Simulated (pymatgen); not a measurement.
# CsMo₃Se₃: X-ray and neutron lines compared

CsMo₃Se₃, hexagonal, space group P6₃/m (No. 176), a = 9.754 Å and c = 4.500 Å (computed by DFT). The two patterns below are simulations from the same structure, for X-rays of 0.3542 Å and neutrons of 2.0775 Å (without magnetic scattering). The axis d doesn’t depend on the wavelength, so lines of the same planes stand at the same place.

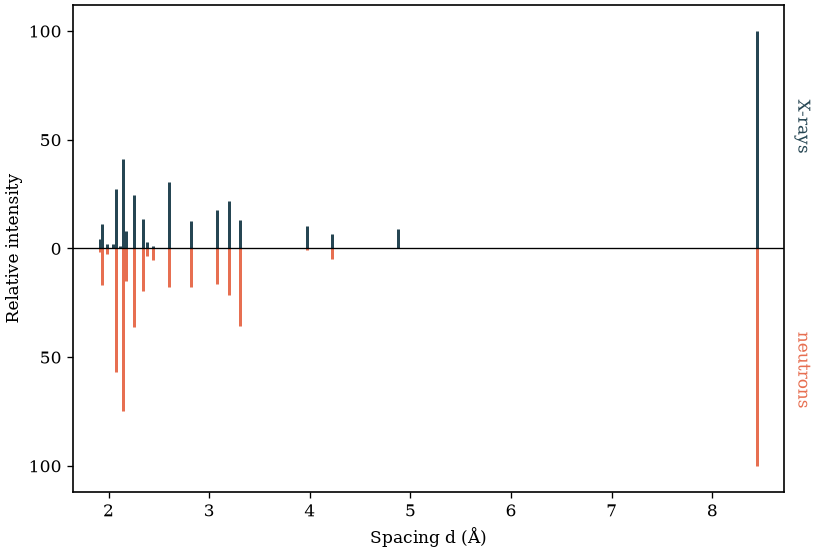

(100), at d = 8.447 Å, is the strongest line with both in the range shown. (221) goes from 41 % with X-rays to 75 % with neutrons. X-rays scatter from electrons, so Cs with 55 of them outweighs Se with 34, and the atoms' scattering falls off towards small d. Neutrons scatter from nuclei, without such a fall-off, and with scattering lengths that have nothing to do with the number of electrons: 5.4 fm for Cs, 6.7 fm for Mo and 8.0 fm for Se. Both patterns are scaled to their strongest line in the range shown; lines under about 0.5 % are missing. The run says nothing on whether this crystal structure is the stable one.

What the underlying runs cost (pymatgen, CsMo3Se3), all on 1 thread of Arm Neoverse V1, shared host:

| run | wall time |
| --- | --- |
| X-ray powder pattern | 1.5 s |
| neutron powder pattern | 1.5 s |
